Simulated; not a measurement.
## Magnetic state of CuSiO3 from several starts

Wanted: the moments of CuSiO3 and the energy of each order that was tried.

Calculated with an electronic-structure code; PBE with U = 6 eV on Cu d; plane-wave spin-polarised DFT, collinear, PAW, self-consistent single point; PAW set soft_1.

**1. Starting point**

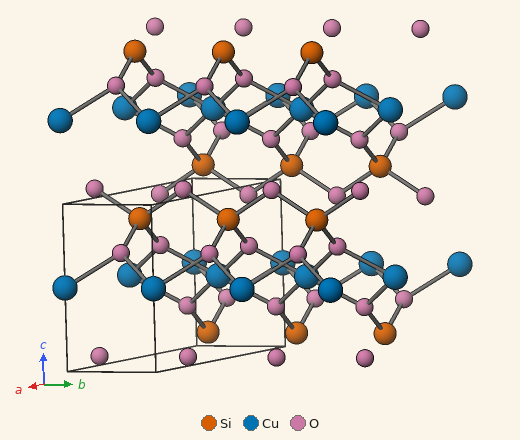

The starting structure, seen slightly off an axis (silicon orange, copper blue, oxygen pink). 1×3×2 cells are drawn. Bonds to atoms that aren't drawn are left out. Some periodic images of atoms are drawn too.

Structure file:

```cif
data_structure
_symmetry_space_group_name_H-M 'Pmma'
_symmetry_Int_Tables_number 51
_cell_length_a 8.9581
_cell_length_b 2.8603
_cell_length_c 4.9182
_cell_angle_alpha 90.000
_cell_angle_beta 90.000
_cell_angle_gamma 90.000
_cell_volume 126.02
loop_
_atom_site_label
_atom_site_type_symbol
_atom_site_symmetry_multiplicity
_atom_site_Wyckoff_symbol
_atom_site_fract_x
_atom_site_fract_y
_atom_site_fract_z
_atom_site_occupancy
Si1 Si 2 f 0.75000 0.50000 0.87786 1
Cu1 Cu 2 c 0.50000 0.00000 0.50000 1
O1 O 4 j 0.59725 0.50000 0.69566 1
O2 O 2 e 0.25000 0.00000 0.94523 1
```

**2. Run 1 (ferro ++)**

The first start has every moment pointing the same way.

input.yaml

```yaml
crystal:
  lattice:
    - [8.958139, 0.0, 0.0]
    - [0.0, 2.860253, 0.0]
    - [0.0, 0.0, 4.918236]
  atoms:
    - { symbol: Si, position: [0.75, 0.5, 0.877859] }
    - { symbol: Si, position: [0.25, 0.5, 0.122141] }
    - { symbol: Cu, position: [0.5, 0.0, 0.5], spin: 1.0 }
    - { symbol: Cu, position: [0.0, 0.0, 0.5], spin: 1.0 }
    - { symbol: O, position: [0.597254, 0.5, 0.695657] }
    - { symbol: O, position: [0.402746, 0.5, 0.304343] }
    - { symbol: O, position: [0.902746, 0.5, 0.695657] }
    - { symbol: O, position: [0.097254, 0.5, 0.304343] }
    - { symbol: O, position: [0.25, 0.0, 0.945232] }
    - { symbol: O, position: [0.75, 0.0, 0.054768] }
magnetization:
  spin_polarized: true
kpoints:
  mp_grid: { grid: [4, 8, 6] }
hamiltonian:
  xc: pbe
  hubbard:
    sites: [{ species: Cu, l: d, u_eff: 6.0 }]
    projectors: ortho-atomic
  pseudopotentials: { kind: paw, paw: { folder: soft_1 } }
scf:
  occupations: { method: fermi_dirac, width: 0.05 }
checkpoint:
  write: ground.run
  compress: false
  write_wavefunctions: false
  write_every: 100000
output:
  write_density: true
  write_potential: true
  elf: true
  volumetric_format: npy
```

Started as:

```bash
dft run input.yaml --threads 8 --pin off --max-ram 15360MiB --backend cpu --events-out ev --progress --plain --runs-dir out
```

Numbers of over 12 decimals in the logs are rounded to 6 here.

Log:

```text
Engine: dft, x86_64-unknown-linux-gnu
Pseudopotentials: kind: paw
Pseudopotential: Si, paw, valence charge 4, recommended cutoff 420 eV (normal), soft_1/Si.paw
Pseudopotential: Cu, paw, valence charge 19, recommended cutoff 420 eV (normal), soft_1/Cu.paw
Pseudopotential: O, paw, valence charge 6, recommended cutoff 420 eV (normal), soft_1/O.paw
Functional definition: PBE
  parameter kappa = 0.804
  parameter beta = 0.066725
  exchange = pbe_x(kappa = kappa, mu = beta*pi^2/3)
  correlation = pbe_c(beta = beta)
Crystal: 10 atoms, lattice volume = 126.018 Å³
Basis set: ecut = 420 eV, 2493 PW (Γ)
Bands: 52, of which v1, the nominal top of the filled ones, is band 41 counted from 1 (40 counted from 0)
Symmetry: 8 space group operations
Space group: Pmma (ITA 51), of the structure as read, at distance tolerance 5.0e-5 Å
Magnetic group: BNS 51.289 (UNI 387), of the structure as read, at distance tolerance 5.0e-5 Å
k-points: 60 of 192
Non-local potential: Si, projectors of the file, l = 0: 2, l = 1: 2, l = 2: 1
Non-local potential: Cu, projectors of the file, l = 0: 3, l = 1: 2, l = 2: 3, l = 3: 1
Non-local potential: O, projectors of the file, l = 0: 2, l = 1: 2, l = 2: 1
PAW form: soft (Blöchl's): semilocal exchange-correlation on the pseudo side does not see the compensation charge
PAW one-centre angular grid: Si, 110 points (default); XC on 64 Gauss nodes
PAW one-centre angular grid: Cu, 590 points (default); XC on 64 Gauss nodes
PAW one-centre angular grid: O, 110 points (default); XC on 64 Gauss nodes
Initial density: superposition of atomic densities (chi_scale 0.1, normalization cell, long waves kept (reshape's long-wave potential 0.19 eV rms))
Starting moments: Σ|m| = 2 μB on 2 of 10 sites
Initial wavefunctions: pseudopotential atomic-orbital guess
Functional: x = pbe(κ = 0.804, μ = 0.219515), c = pbe(β = 0.066725)
SCF iter   1: F=—  HF=-17930.867598 eV  |F-HF|=—  |Δ(HF+E_count)|=         —  Δρ=1.22e-1 (↑3.36e-2 ↓1.22e-1)  dr2=2.06e1  dr2_m=4.08e0  M=0.405 μB ∫|m|=0.447 μB  β_m=0.30  ethr=3.10e-3  ⟨swp⟩=6.7  Hψ=26061  notcnv=0  defer=19
preconditioner: auto → Kerker (q_TF=auto, 2.540 Å⁻¹)  [metal: Δε(μ)=0.009 eV  Ē_g=15.310 eV  σ=0.050 eV  W_gap=0.04  n_scr=26 (ndim 8)  ℏωp=26.9 eV  f_vac=0.065  D(μ)=4.56/eV (n_scr^D=32)]
spin=Collinear: Kerker preconditioning applied to the charge; magnetization (m = ρ↑ − ρ↓) channel mixes plain (no charge-response kernel on spin).
SCF iter   2: F=—  HF=-17927.739825 eV  |F-HF|=—  |Δ(HF+E_count)|=    3.13e0  Δρ=5.22e-2 (↑3.43e-2 ↓5.22e-2)  dr2=5.41e0  dr2_m=1.27e0  M=0.766 μB ∫|m|=0.814 μB  β_m=0.30  ethr=3.10e-3  ⟨swp⟩=2.9  Hψ=13333  notcnv=0  defer=422
SCF iter   3: F=—  HF=-17927.022794 eV  |F-HF|=—  |Δ(HF+E_count)|=   7.17e-1  Δρ=2.47e-2 (↑2.42e-2 ↓2.47e-2)  dr2=1.85e0  dr2_m=3.54e-1  M=1.096 μB ∫|m|=1.146 μB  β_m=0.30  ethr=3.10e-3  ⟨swp⟩=3.1  Hψ=11413  notcnv=0  defer=430
SCF iter   4: F=—  HF=-17927.115362 eV  |F-HF|=—  |Δ(HF+E_count)|=   9.26e-2  Δρ=2.03e-2 (↑1.44e-2 ↓2.03e-2)  dr2=5.44e-1  dr2_m=1.42e-1  M=1.633 μB ∫|m|=1.692 μB  β_m=1.00  ethr=2.25e-3  ⟨swp⟩=3.0  Hψ=10398  notcnv=0  defer=430
SCF iter   5: F=—  HF=-17927.505520 eV  |F-HF|=—  |Δ(HF+E_count)|=   3.90e-1  Δρ=1.69e-2 (↑7.52e-3 ↓1.69e-2)  dr2=2.34e-1  dr2_m=1.28e-1  M=1.981 μB ∫|m|=2.082 μB  β_m=1.00  ethr=6.63e-4  ⟨swp⟩=3.1  Hψ=11623  notcnv=0  defer=433
SCF iter   6: F=—  HF=-17927.699651 eV  |F-HF|=—  |Δ(HF+E_count)|=   1.94e-1  Δρ=9.13e-3 (↑4.35e-3 ↓9.13e-3)  dr2=1.99e-1  dr2_m=1.07e-2  M=2.000 μB ∫|m|=2.120 μB  β_m=1.00  ethr=2.85e-4  ⟨swp⟩=2.0  Hψ=6622  notcnv=0  defer=433
SCF iter   7: F=—  HF=-17927.865211 eV  |F-HF|=—  |Δ(HF+E_count)|=   1.66e-1  Δρ=9.72e-3 (↑5.87e-3 ↓9.72e-3)  dr2=1.40e-1  dr2_m=5.46e-3  M=2.000 μB ∫|m|=2.119 μB  β_m=0.30  ethr=2.43e-4  ⟨swp⟩=3.0  Hψ=11100  notcnv=0  defer=418
Mixer restart at iter 7: flushing history
spin-set hold released at iteration 7 (site moments contracting): the magnetisation degrees of freedom join the quasi-Newton model from the next iteration; the mixer history was flushed
SCF iter   8: F=—  HF=-17927.967742 eV  |F-HF|=—  |Δ(HF+E_count)|=   1.03e-1  Δρ=2.71e-3 (↑2.71e-3 ↓1.91e-3)  dr2=1.03e-2  dr2_m=2.74e-3  M=2.000 μB ∫|m|=2.127 μB  β_m=0.54  ethr=1.71e-4  ⟨swp⟩=2.1  Hψ=9968  notcnv=0  defer=402
SCF iter   9: F=—  HF=-17928.103387 eV  |F-HF|=—  |Δ(HF+E_count)|=   1.36e-1  Δρ=4.36e-3 (↑2.56e-3 ↓4.36e-3)  dr2=1.83e-2  dr2_m=1.12e-2  M=2.000 μB ∫|m|=2.133 μB  β_m=0.77  ethr=1.26e-5  ⟨swp⟩=2.0  Hψ=11204  notcnv=0  defer=402
SCF iter  10: F=—  HF=-17928.198108 eV  |F-HF|=—  |Δ(HF+E_count)|=   9.47e-2  Δρ=6.70e-3 (↑1.50e-3 ↓6.70e-3)  dr2=6.33e-2  dr2_m=9.32e-3  M=2.000 μB ∫|m|=2.138 μB  β_m=0.84  ethr=1.26e-5  ⟨swp⟩=2.0  Hψ=12116  notcnv=0  defer=402
SCF iter  11: F=—  HF=-17928.186122 eV  |F-HF|=—  |Δ(HF+E_count)|=   1.20e-2  Δρ=1.26e-3 (↑6.07e-4 ↓1.26e-3)  dr2=5.14e-3  dr2_m=2.77e-4  M=2.000 μB ∫|m|=2.132 μB  β_m=0.80  ethr=1.26e-5  ⟨swp⟩=2.0  Hψ=12461  notcnv=0  defer=413
SCF iter  12: F=—  HF=-17928.185242 eV  |F-HF|=—  |Δ(HF+E_count)|=   8.80e-4  Δρ=3.12e-4 (↑2.76e-4 ↓3.12e-4)  dr2=6.52e-4  dr2_m=1.12e-5  M=2.000 μB ∫|m|=2.130 μB  β_m=0.90  ethr=6.27e-6  ⟨swp⟩=2.1  Hψ=9161  notcnv=0  defer=413
SCF iter  13: F=—  HF=-17928.185330 eV  |F-HF|=—  |Δ(HF+E_count)|=   8.81e-5  Δρ=2.78e-4 (↑9.77e-5 ↓2.78e-4)  dr2=1.10e-4  dr2_m=1.81e-5  M=2.000 μB ∫|m|=2.130 μB  β_m=0.91  ethr=7.95e-7  ⟨swp⟩=2.0  Hψ=9038  notcnv=0  defer=413
SCF iter  14: F=—  HF=-17928.185349 eV  |F-HF|=—  |Δ(HF+E_count)|=   1.83e-5  Δρ=6.15e-5 (↑5.05e-5 ↓6.15e-5)  dr2=1.84e-5  dr2_m=2.48e-7  M=2.000 μB ∫|m|=2.130 μB  β_m=0.95  ethr=1.34e-7  ⟨swp⟩=2.0  Hψ=9549  notcnv=0  defer=413
SCF iter  15: F=—  HF=-17928.185356 eV  |F-HF|=—  |Δ(HF+E_count)|=   7.24e-6  Δρ=3.88e-5 (↑3.79e-5 ↓3.88e-5)  dr2=6.97e-6  dr2_m=2.62e-8  M=2.000 μB ∫|m|=2.130 μB  β_m=0.96  ethr=2.25e-8  ⟨swp⟩=2.0  Hψ=9667  notcnv=0  defer=413
SCF iter  16: F=—  HF=-17928.185356 eV  |F-HF|=—  |Δ(HF+E_count)|=   4.39e-7  Δρ=1.92e-5 (↑8.97e-6 ↓1.92e-5)  dr2=5.70e-7  dr2_m=8.25e-8  M=2.000 μB ∫|m|=2.130 μB  β_m=0.92  ethr=8.51e-9  ⟨swp⟩=2.0  Hψ=9742  notcnv=0  defer=413
SCF iter  17: F=—  HF=-17928.185357 eV  |F-HF|=—  |Δ(HF+E_count)|=   2.81e-7  Δρ=1.05e-5 (↑5.23e-6 ↓1.05e-5)  dr2=3.18e-7  dr2_m=1.12e-8  M=2.000 μB ∫|m|=2.130 μB  β_m=0.96  ethr=6.95e-10  ⟨swp⟩=2.4  Hψ=10180  notcnv=0  defer=413
SCF iter  18: F=-17928.185357 eV  HF=-17928.185357 eV  |F-HF|=8.71e-9  |Δ(HF+E_count)|=   4.83e-8  Δρ=3.71e-6 (↑1.96e-6 ↓3.71e-6)  dr2=4.32e-8  dr2_m=1.46e-9  M=2.000 μB ∫|m|=2.130 μB  ethr=1.22e-10  ⟨swp⟩=10.3  Hψ=22539  notcnv=0
SCF 1 converged in 18 iterations: F = -17928.185357 eV  dr2 = 4.32e-8
  greatest PAW one-centre occupation: 1.000 electrons in one spin orbital (limit 2), on the Cu atom at site 3 (counted from 0), in its partial waves of l = 0
SCF converged after 18 iterations
Magnetization: 2.0000 μB (42.0000 up, 40.0000 down)
Absolute magnetization: 2.0996 μB (∫|ρ↑−ρ↓|, with the PAW one-centre terms)
Spin contamination: 0.0017 ħ² per cell (⟨S²⟩ above its minimum at these occupations)
Per-site moments (μB) at R_I (Å): [(0.00465378, 0.674701), (0.00465378, 0.674701), (0.697104, 0.796699), (0.697104, 0.796699), (0.111595, 0.674701), (0.111595, 0.674701), (0.111595, 0.674701), (0.111595, 0.674701), (0.016864, 0.690528), (0.016864, 0.690528)]
Free energy (F): -17928.185357 eV
Harris-Foulkes:  -17928.185357 eV  (|F-HF|=8.71e-9)
Internal energy: -17928.185357 eV  (E = F + TS)
E sigma→0 (E₀):  -17928.185357 eV
Entropy (-TS):   -0.000000 eV (-0.000 meV/atom)
Fermi energy:    6.126075 eV
--- Per-component energies (eV) ---
  E_band       = -1286.518078
  E_kinetic    = 1620.796419
  E_local      = -15793.379843  (includes V_loc(G=0)·N_el)
  E_nonlocal   = 2130.900398
  E_hartree    = 6675.640808
  E_xc         = -679.070007
  E_vxc        = -819.935105  (∫ρ·V_xc dr)
  E_hubbard    = 1.662271  (on-site DFT+U / exact-exchange correction)
  E_vhub       = -52.548804  (the Hubbard potential's part of the band-sum identity)
  E_paw        = -5619.766434  (= ΣΔE_a)
  E_vpaw       = -1723.649991  (= ΣTr[D̂ρ^β])
  E_aug_tail   = 0.007130  (compensation charges beyond the density's cutoff)
  E_ewald      = -6264.976098
  E_smearing   = -0.000000  (= −TS)
  E_closure    = -0.000000  (closes the sum)
  Σ components = -17928.185357   (vs F -17928.185357, Δ=0.00e0)
--- Band table (eV; the first three rows and the last of 120) ---
  k-point 0 ↑: bands = [... 37 lower, 3.3867, 3.4206, 4.4920, 5.1181, 5.3561, 8.7590, 10.4396, 11.8158, ... 7 higher]
  k-point 1 ↑: bands = [... 37 lower, 3.3934, 3.5936, 4.5328, 5.1142, 5.3514, 9.0760, 10.5839, 11.8546, ... 7 higher]
  k-point 2 ↑: bands = [... 37 lower, 3.4069, 3.8384, 4.6266, 5.1064, 5.3411, 9.8874, 10.9312, 11.7692, ... 7 higher]
  k-point 59 ↓: bands = [... 37 lower, 3.4883, 4.4069, 4.4069, 7.0950, 7.0950, 12.8178, 12.8178, 13.0852, ... 7 higher]
Occupation matrices written to <dir>
```

It took 17 s on 8 threads of Intel Xeon at 2.70GHz, shared host; peak memory 1.1 GiB; 1.9 min of CPU time.

In the SCF lines HF is the Harris–Foulkes energy and dr2 the Hartree energy of the density residual, in eV; the loop may stop once dr2 is under the threshold and the program's other checks hold. Hψ counts applications of the Hamiltonian.

Site moment by atom:

```tsv
atom	site moment (μB)
Si1	0.005
Si2	0.005
Cu3	0.697
Cu4	0.697
O5	0.112
O6	0.112
O7	0.112
O8	0.112
O9	0.017
O10	0.017
```

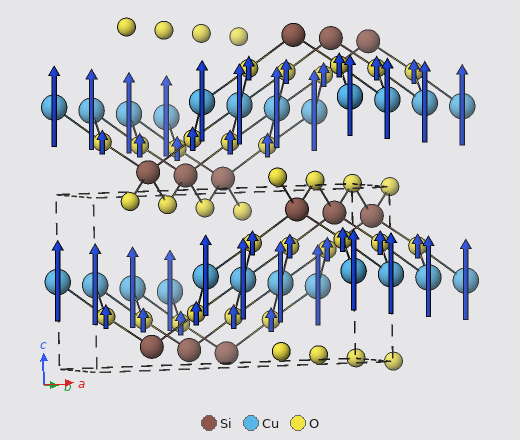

Site moment as arrows, the longest 0.697 μB. Up and down stand for the sign. Arrows give size and sign along the axis of quantisation, drawn up and down the page. Each arrow also spans its atom, so small moments look longer than they are. Bonds to atoms that aren't drawn are left out. 1×3×2 cells are drawn. Some periodic images of atoms are drawn too.

The run ends ferromagnetic, with moments up to 0.697 μB.

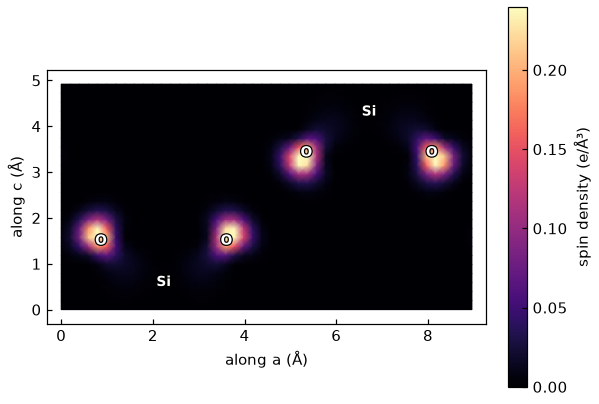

Spin density in the ac plane at fractional y = 0.500, with atoms of Si and O within 0.2 Å of it.

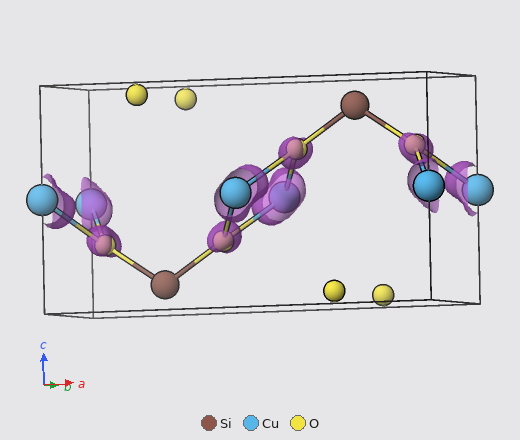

Surface of spin density = 0.14 e/Å³, which holds about 70 % of the integral of its size. Bonds to atoms that aren't drawn are left out.

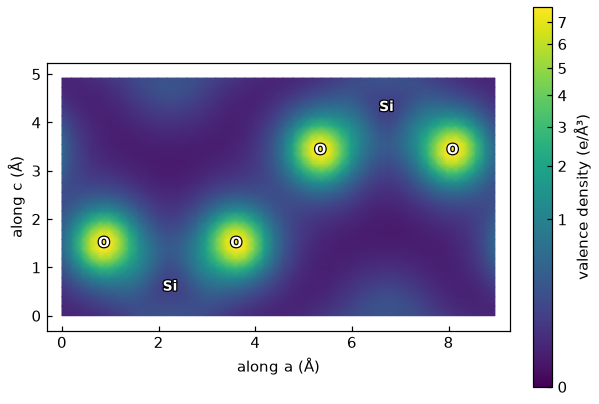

Valence density in the ac plane at fractional y = 0.500, with atoms of Si and O within 0.2 Å of it. It is the smooth field of the valence electrons, not physical close to the nuclei. The colour scale is stretched toward low values.

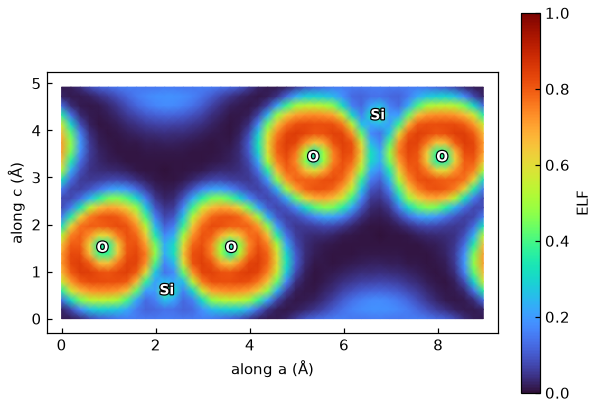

ELF in the ac plane at fractional y = 0.500, with atoms of Si and O within 0.2 Å of it. It is the smooth field of the valence electrons, not physical close to the nuclei.

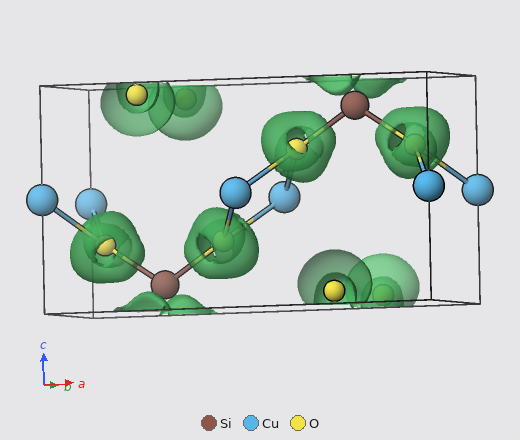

Surface of ELF = 0.79. Bonds to atoms that aren't drawn are left out.

[end of part 1 of 2]

[Logs and program files are shortened in this print: banners, set-up blocks, solver, clock and traceback lines can be left out without a mark of their own.]

[Logs are printed without paths, hosts, clocks, repeated set-up lines and the standing remarks that a program may print on its own settings, such as how far it seeks lower states.]

[Hosts, paths, dates, database ids (printed as entryN), source tags and the programs' standing remarks are cut or masked in the printed files.]

[Where a cell is said to come from a database of computed structures, the database is the Materials Project.]
